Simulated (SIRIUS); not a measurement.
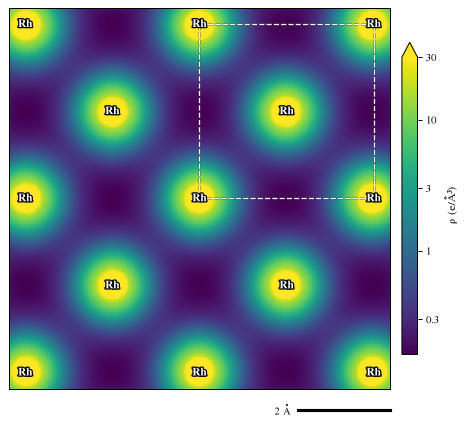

Figure 1: Rh. Electron density on the (100) plane of the conventional cell.

Space group Fm-3m.

Level of theory: Kohn-Sham DFT of a periodic cell, PBE, spin-orbit coupling, all-electron FP-LAPW in SIRIUS 7.12.0.

Read the bonding off the picture.

Answer. The section cuts through Rh sites. Rh–Rh (2.68 Å): ρ is about 0.38 e/Å³ halfway. Between the atoms the lowest density in this plane is 0.16 e/Å³.

Timing: the PBE band structure with spin-orbit coupling behind this took 48 s of wall time on one thread of Arm Neoverse V1. The host was shared with other jobs.
